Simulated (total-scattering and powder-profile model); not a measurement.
# Lines and peaks in the powder pattern of Na₂MoO₄

Na₂MoO₄, cubic, space group Fd3̄m (No. 227), with a = 9.109 Å. The scan is simulated, not measured: kinematic lines for Cu Kα₁ radiation, an instrument's peak width, crystallites of 40 nm and a microstrain of 0.05 %, a background and counting noise; each point is the mean of five steps.

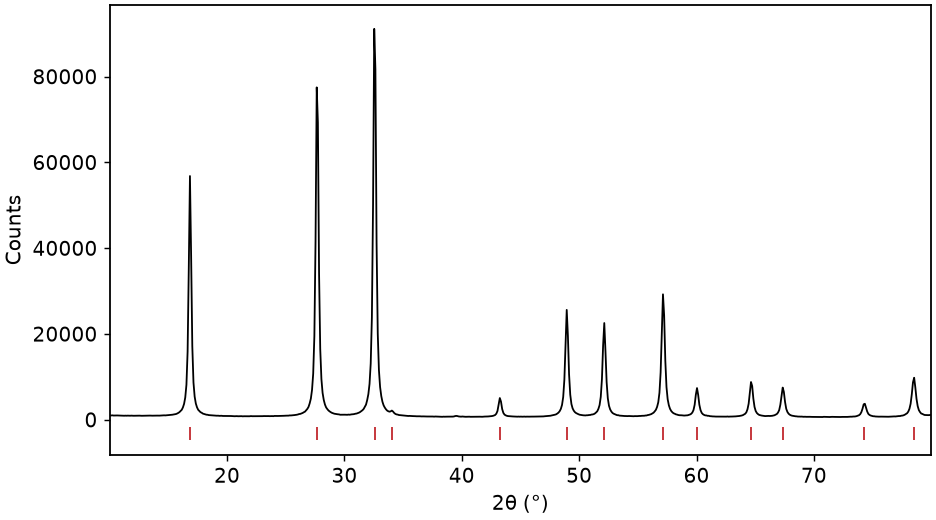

The ticks mark the lines that reach 0.4 % of the strongest; all 12 that reach 3 % of the strongest form maxima of their own. The highest peak, at 32.58°, is (311) with d = 2.746 Å.
